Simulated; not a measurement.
# C₂H₈FGaS: one molecule under many settings, part 2 of 2

Gaussian basis; the settings change from run to run.

## (7) PBEsol/def2-mTZVP

Set apart from the defaults: a point charge of -1.00 e beside it, D3(BJ) dispersion.

Contents of in.yaml:

```yaml
crystal:
  periodic: [false, false, false]
  atoms:
    - {symbol: C, position_ang: [-1.393342, -1.193465, 0.562046]}
    - {symbol: Ga, position_ang: [-0.094276, -0.102804, -0.429971]}
    - {symbol: C, position_ang: [1.763178, -0.456516, -0.958212]}
    - {symbol: F, position_ang: [-0.887337, 1.120551, -1.490247]}
    - {symbol: S, position_ang: [0.284593, 1.922664, 1.291766]}
    - {symbol: H, position_ang: [-0.987128, -1.531836, 1.517843]}
    - {symbol: H, position_ang: [-2.308314, -0.627393, 0.746106]}
    - {symbol: H, position_ang: [-1.660664, -2.081102, -0.016812]}
    - {symbol: H, position_ang: [1.790884, -1.213467, -1.746120]}
    - {symbol: H, position_ang: [2.355695, -0.825509, -0.118501]}
    - {symbol: H, position_ang: [2.230850, 0.448980, -1.348609]}
    - {symbol: H, position_ang: [-0.107776, 2.647950, 0.227842]}
    - {symbol: H, position_ang: [-0.966064, 1.857148, 1.777570]}
basis:
  gaussian: {orbitals: def2-mTZVP, point_charges: [{charge: -1.00, position_ang: [6.080, 0.459, -0.801]}]}
hamiltonian: {xc: {name: PBEsol}, dispersion: d3bj}
output: {forces: true}
```

Run with:

```sh
$ dft run in.yaml --threads 4 --pin off --events-out ev --progress --plain --max-ram 11315MiB
```

What it wrote, cut to the lines that bear on the results:

```text
Functional definition: PBEsol
  name "PBEsol"
  cite "Perdew et al., Phys. Rev. Lett. 100, 136406 (2008) doi:10.1103/PhysRevLett.100.136406"
  cite "Perdew, Burke & Ernzerhof, Phys. Rev. Lett. 77, 3865 (1996) doi:10.1103/PhysRevLett.77.3865"
  parent pbesol
[...]
1464 factors; their error is unknown
[...]
mean field -68045.45732370 eV, -2500.6244337784 hartree, gradient 2.8e-5 eV, S^2 0.000000; 0 other end points of the search recorded, 0 dependent functions left out
[...]
reference -68045.45737190 eV, -2500.6244355498 hartree; 38, 38 occupied and 101, 101 virtual orbitals, 1464 factors
Total energy: -68045.57753566 eV, -2500.6288514864 hartree
Atom 0 at    -1.393342    -1.193465     0.562046 Å, force     0.062816     0.209381    -0.110808 eV/Å
Atom 1 at    -0.094276    -0.102804    -0.429971 Å, force     0.698171    -0.251849     0.108395 eV/Å
[...]
Atom 3 at    -0.887337     1.120551    -1.490247 Å, force    -0.360475     0.313174    -0.197278 eV/Å
Atom 4 at     0.284593     1.922664     1.291766 Å, force     0.707308    -0.311585     0.234521 eV/Å
Atom 5 at    -0.987128    -1.531836     1.517843 Å, force     0.138571    -0.095536     0.283926 eV/Å
Atom 6 at    -2.308314    -0.627393     0.746106 Å, force    -0.332912     0.148543     0.083145 eV/Å
Atom 7 at    -1.660664    -2.081102    -0.016812 Å, force    -0.080566    -0.271696    -0.179197 eV/Å
Atom 8 at     1.790884    -1.213467    -1.746120 Å, force     0.036686    -0.218743    -0.237960 eV/Å
Atom 9 at     2.355695    -0.825509    -0.118501 Å, force     0.254913    -0.030011     0.159510 eV/Å
Atom 10 at     2.230850     0.448980    -1.348609 Å, force     0.250495     0.178574    -0.059820 eV/Å
Atom 11 at    -0.107776     2.647950     0.227842 Å, force    -0.157226     0.251549    -0.439072 eV/Å
Atom 12 at    -0.966064     1.857148     1.777570 Å, force    -0.548141    -0.006231     0.163119 eV/Å
Dipole moment:     0.369897     0.085839     0.475321 e Å
```

Wall time 0.9 s (4 threads of Intel Xeon 6975P-C, shared host).

Largest force 0.808 eV/Å, dipole 2.92 D.

## (8) CAM-B3LYP/def2-mTZVP

This run has charge +1, multiplicity 2, the search for lower states set to full.

in.yaml, as its differences from that of step 7:

```diff
@@ -17,4 +17,6 @@
 basis:
-  gaussian: {orbitals: def2-mTZVP, point_charges: [{charge: -1.00, position_ang: [6.080, 0.459, -0.801]}]}
-hamiltonian: {xc: {name: PBEsol}, dispersion: d3bj}
-output: {forces: true}
+  gaussian: {orbitals: def2-mTZVP}
+total_charge: 1
+magnetization: {spin_polarized: true, initial_magnetization: 1}
+hamiltonian: {xc: {name: CAM-B3LYP}}
+scf: {lower_state_search: full}
```

Same command.

What it wrote, cut to the lines that bear on the results:

```text
Functional definition: CAM-B3LYP
  name "CAM-B3LYP"
  cite "Yanai, Tew & Handy, Chem. Phys. Lett. 393, 51 (2004) doi:10.1016/j.cplett.2004.06.011"
  cite "Iikura, Tsuneda, Yanai & Hirao, J. Chem. Phys. 115, 3540 (2001) doi:10.1063/1.1383587"
  cite "Becke, Phys. Rev. A 38, 3098 (1988) doi:10.1103/PhysRevA.38.3098"
  cite "Lee, Yang & Parr, Phys. Rev. B 37, 785 (1988) doi:10.1103/PhysRevB.37.785"
  cite "Vosko, Wilk & Nusair, Can. J. Phys. 58, 1200 (1980) doi:10.1139/p80-159"
[...]
  # Exact exchange under (alpha + beta erf(omega r))/r, Becke's under what is left of 1/r.
[...]
1309 factors; integrals over basis functions are off by at most 1.0e-3 eV
403 factors; integrals over basis functions are off by at most 8.2e-6 eV
[...]
mean field -68130.23682153 eV, -2503.7400228582 hartree, gradient 1.6e-5 eV, S^2 0.766847; 10 other end points of the search recorded, 0 dependent functions left out
reference -68130.23695939 eV, -2503.7400279242 hartree; 38, 37 occupied and 101, 102 virtual orbitals, 1309 factors
Total energy: -68130.23695939 eV, -2503.7400279242 hartree
```

It took 16 s on 4 threads of Intel Xeon 6975P-C, shared host; peak memory 0.86 GiB.

⟨S²⟩ 0.767.

## (9) B2PLYP/6-31G

Options: charge +1, multiplicity 2, relativity set to none.

in.yaml, as its differences from that of step 8:

```diff
@@ -17,6 +17,6 @@
 basis:
-  gaussian: {orbitals: def2-mTZVP}
+  gaussian: {orbitals: 6-31G}
 total_charge: 1
 magnetization: {spin_polarized: true, initial_magnetization: 1}
-hamiltonian: {xc: {name: CAM-B3LYP}}
-scf: {lower_state_search: full}
+hamiltonian: {xc: {name: B2PLYP}, pseudopotentials: {relativity: none}}
+output: {forces: true}
```

Same command.

What it wrote, cut to the lines that bear on the results:

```text
Functional definition: B2PLYP
  name "B2PLYP"
  cite "Grimme, J. Chem. Phys. 124, 034108 (2006) doi:10.1063/1.2148954"
  cite "Becke, Phys. Rev. A 38, 3098 (1988) doi:10.1103/PhysRevA.38.3098"
  cite "Lee, Yang & Parr, Phys. Rev. B 37, 785 (1988) doi:10.1103/PhysRevB.37.785"
[...]
982 factors; integrals over basis functions are off by at most 2.7e-4 eV
[...]
mean field -68089.47467400 eV, -2502.2420415660 hartree, gradient 8.7e-6 eV, S^2 0.775959; 4 other end points of the search recorded, 0 dependent functions left out
17 core orbitals not correlated: weight in the atoms' cores, before any rotation towards them, 1.000 or more for the frozen orbitals, at most 0.000 for the correlated occupied ones
reference -68089.47486779 eV, -2502.2420486876 hartree; 21, 20 occupied and 47, 48 virtual orbitals, 982 factors
second order -19.61536018 eV of doubles, -0.00000000 eV of singles
[...]
Atom 3 at    -0.887337     1.120551    -1.490247 Å, force     0.224908    -0.482078     0.206448 eV/Å
Atom 4 at     0.284593     1.922664     1.291766 Å, force     0.554847    -0.491068    -0.024242 eV/Å
Atom 5 at    -0.987128    -1.531836     1.517843 Å, force     0.461872     0.213578    -0.038330 eV/Å
Atom 6 at    -2.308314    -0.627393     0.746106 Å, force     0.182357     0.669070    -0.326522 eV/Å
Atom 7 at    -1.660664    -2.081102    -0.016812 Å, force     0.250516     0.047647    -0.371825 eV/Å
Atom 8 at     1.790884    -1.213467    -1.746120 Å, force    -0.473111    -0.114421    -0.054462 eV/Å
Atom 9 at     2.355695    -0.825509    -0.118501 Å, force    -0.383315     0.019638     0.376601 eV/Å
Atom 10 at     2.230850     0.448980    -1.348609 Å, force    -0.603793     0.544094     0.106265 eV/Å
Atom 11 at    -0.107776     2.647950     0.227842 Å, force     0.005888     0.714832    -0.527862 eV/Å
Atom 12 at    -0.966064     1.857148     1.777570 Å, force    -0.664808     0.020140     0.593851 eV/Å
Dipole moment:     0.113322    -0.599329     0.400487 e Å
```

Run time: 4.7 s. Hardware: 4 threads of Intel Xeon 6975P-C, shared host.

Largest force 2.690 eV/Å, ⟨S²⟩ 0.776.

## (10) wB97M-V/cc-pVDZ

Set apart from the defaults: multiplicity 3, atoms shaken by 0.03 Å, high accuracy.

Contents of in.yaml:

```yaml
crystal:
  periodic: [false, false, false]
  atoms:
    - {symbol: C, position_ang: [-1.399826, -1.196855, 0.540081]}
    - {symbol: Ga, position_ang: [-0.096515, -0.117152, -0.455590]}
    - {symbol: C, position_ang: [1.776432, -0.395579, -0.974670]}
    - {symbol: F, position_ang: [-0.897522, 1.138809, -1.526691]}
    - {symbol: S, position_ang: [0.254477, 1.919371, 1.332021]}
    - {symbol: H, position_ang: [-0.964082, -1.562356, 1.528989]}
    - {symbol: H, position_ang: [-2.379828, -0.606141, 0.715589]}
    - {symbol: H, position_ang: [-1.619305, -2.109199, -0.044946]}
    - {symbol: H, position_ang: [1.767712, -1.232983, -1.708932]}
    - {symbol: H, position_ang: [2.383467, -0.871242, -0.152905]}
    - {symbol: H, position_ang: [2.247185, 0.400632, -1.420902]}
    - {symbol: H, position_ang: [-0.160636, 2.674309, 0.221862]}
    - {symbol: H, position_ang: [-0.920077, 1.863119, 1.793228]}
basis:
  gaussian: {orbitals: cc-pVDZ}
magnetization: {spin_polarized: true, initial_magnetization: 2}
hamiltonian: {xc: {name: wB97M-V}}
accuracy: high
output: {forces: true}
```

The command is unchanged.

What it wrote:

```text
Functional definition: wB97M-V
  name "wB97M-V"
  cite "Mardirossian & Head-Gordon, J. Chem. Phys. 144, 214110 (2016) doi:10.1063/1.4952647"
  cite "Becke, J. Chem. Phys. 107, 8554 (1997) doi:10.1063/1.475007"
  cite "Vydrov & Van Voorhis, J. Chem. Phys. 133, 244103 (2010) doi:10.1063/1.3521275"
  # Of w^i u^j: cxij and so on, Table III.
  parameter omega = 0.3/bohr
  parameter cx = 0.15
  parameter cx01 = 1.007
  parameter cx10 = 0.259
  parameter css00 = 0.443
  parameter css04 = -1.437
  parameter css10 = -4.535
  parameter css20 = -3.390
  parameter css43 = 4.278
  parameter cos00 = 1.000
  parameter cos10 = 1.358
  parameter cos20 = 2.924
  parameter cos21 = -8.812
  parameter cos60 = -1.390
  parameter cos61 = 9.142
  parameter b = 6.0
  parameter c = 0.01
  gx(w, u) = 1 - cx + cx01*u + cx10*w
  gss(w, u) = css00 + css04*u^4 + css10*w + css20*w^2 + css43*w^4*u^3
  gos(w, u) = cos00 + cos10*w + (cos20 + cos21*u)*w^2 + (cos60 + cos61*u)*w^6
  exchange = spin_sum(e_x_unif_sr(omega)*gx(b97_w, b97_u_x)) + cx*exact_x_sr(omega) + exact_x_lr(omega)
  correlation = spin_sum(e_c_pw_mod_same_spin*gss(b97_w, b97_u_same))
      + integral(e_c_pw_mod_opposite_spin*gos(b97_w_opposite, b97_u_opposite)) + vv10(b, c)
3036 factors; integrals over basis functions are off by at most 4.7e-9 eV
519 factors; integrals over basis functions are off by at most 2.4e-9 eV
mean field evaluation 1: about -68111.1847 eV, gradient 4.3e1 eV
mean field evaluation 2: about -68100.2772 eV, gradient 6.6e1 eV
mean field evaluation 4: about -68122.2756 eV, gradient 4.3e0 eV
mean field evaluation 8: about -68122.9508 eV, gradient 9.7e-1 eV
mean field evaluation 16: about -68123.1977 eV, gradient 6.7e-2 eV
mean field evaluation 32: about -68123.1985 eV, gradient 7.8e-4 eV
mean field evaluation 64: about -68122.6383 eV, gradient 4.9e0 eV
mean field -68123.19849767 eV, -2503.4813692270 hartree, gradient 8.4e-8 eV, S^2 2.004772; 6 other end points of the search recorded, 0 dependent functions left out
the calculation of the forces begins
reference -68123.19850323 eV, -2503.4813694312 hartree; 39, 37 occupied and 88, 90 virtual orbitals, 3036 factors
Total energy: -68123.19850323 eV, -2503.4813694312 hartree
Atom 0 at    -1.399826    -1.196855     0.540081 Å, force    -0.697352     0.486304     1.360064 eV/Å
Atom 1 at    -0.096515    -0.117152    -0.455590 Å, force    -0.109366     0.198846    -1.177423 eV/Å
Atom 2 at     1.776432    -0.395579    -0.974670 Å, force    -0.936750    -3.488693     1.655551 eV/Å
Atom 3 at    -0.897522     1.138809    -1.526691 Å, force     0.357596    -0.759380     0.644972 eV/Å
Atom 4 at     0.254477     1.919371     1.332021 Å, force     5.918221    -3.109057     2.609862 eV/Å
Atom 5 at    -0.964082    -1.562356     1.528989 Å, force    -0.568795     0.530002    -0.953693 eV/Å
Atom 6 at    -2.379828    -0.606141     0.715589 Å, force     1.425461    -0.975368    -0.198620 eV/Å
Atom 7 at    -1.619305    -2.109199    -0.044946 Å, force    -0.058566     0.210203    -0.062116 eV/Å
Atom 8 at     1.767712    -1.232983    -1.708932 Å, force    -0.238347     0.308208    -0.086648 eV/Å
Atom 9 at     2.383467    -0.871242    -0.152905 Å, force    -0.356866     0.792355    -0.359007 eV/Å
Atom 10 at     2.247185     0.400632    -1.420902 Å, force     1.325305     2.362609    -1.043892 eV/Å
Atom 11 at    -0.160636     2.674309     0.221862 Å, force    -2.132520     2.910381    -3.204874 eV/Å
Atom 12 at    -0.920077     1.863119     1.793228 Å, force    -3.928021     0.533591     0.815822 eV/Å
Dipole moment:     0.152734    -0.418471     0.598997 e Å
```

It took 69 s on 4 threads of Intel Xeon 6975P-C, shared host; peak memory 2.1 GiB.

Largest force 7.177 eV/Å, dipole 3.59 D, ⟨S²⟩ 2.005.

## (11) The runs in one table

| level | charge | multiplicity | geometry | functions | energy (eV) | time |
| --- | --- | --- | --- | --- | --- | --- |
| r2SCAN50/def2-TZVPD | 0 | 1 | relaxed, point charge | 286 | -68133.297 | 3.8 s |
| r2SCAN/ANO-RCC-VTZP | 0 | 1 | shaken | 279 | -68684.199 | 5.5 s |
| wB97X/ANO-RCC-VTZP | 0 | 1 | relaxed | 279 | -68691.156 | 26 s |
| r2SCAN50/def2-mTZVP | 0 | 1 | relaxed | 139 | -68132.356 | 2.6 s |
| B97/x2c-TZVPPall | 0 | 1 | relaxed, point charge | 295 | -68683.772 | 28 s |
| PBEsol/def2-mTZVP | 0 | 1 | relaxed, point charge | 139 | -68045.578 | 0.9 s |
| CAM-B3LYP/def2-mTZVP | 1 | 2 | relaxed | 139 | -68130.237 | 16 s |
| B2PLYP/6-31G | 1 | 2 | relaxed | 85 | -68094.771 | 4.7 s |
| wB97M-V/cc-pVDZ | 0 | 3 | shaken | 127 | -68123.199 | 69 s |

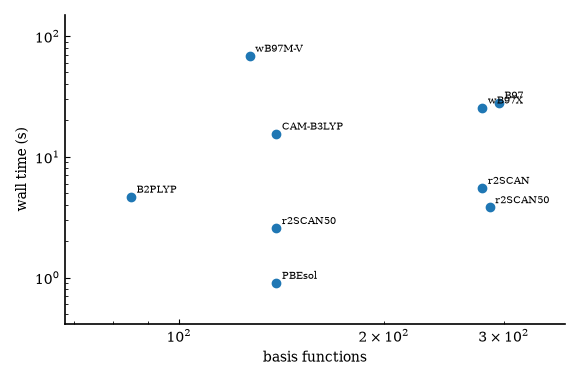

Wall time against the number of basis functions (shared host).

## (12) Summary of results

This closing draws on all 2 parts.

| quantity | value |
| --- | --- |
| runs | 9 |
| quickest | PBEsol/def2-mTZVP, 0.9 s |
| slowest | wB97M-V/cc-pVDZ, 69 s |
| spread of total energies, same state and geometry | 558.8 eV |

**Reading.** wB97M-V/cc-pVDZ took 76 times as long as PBEsol/def2-mTZVP. The jobs differ in tasks and options as well as level. The totals spread over 559 eV; they can't be compared across methods or bases. Some of these runs are scalar-relativistic and others not, which shifts the totals of all-electron atoms past neon by several eV an atom and more; core potentials, where a basis has them, take the core out of the total altogether. At the PBE0-D4/def2-TZVP geometry and in the same state, the sound runs without point charges leave forces up to 0.34 eV/Å (wB97X/ANO-RCC-VTZP).
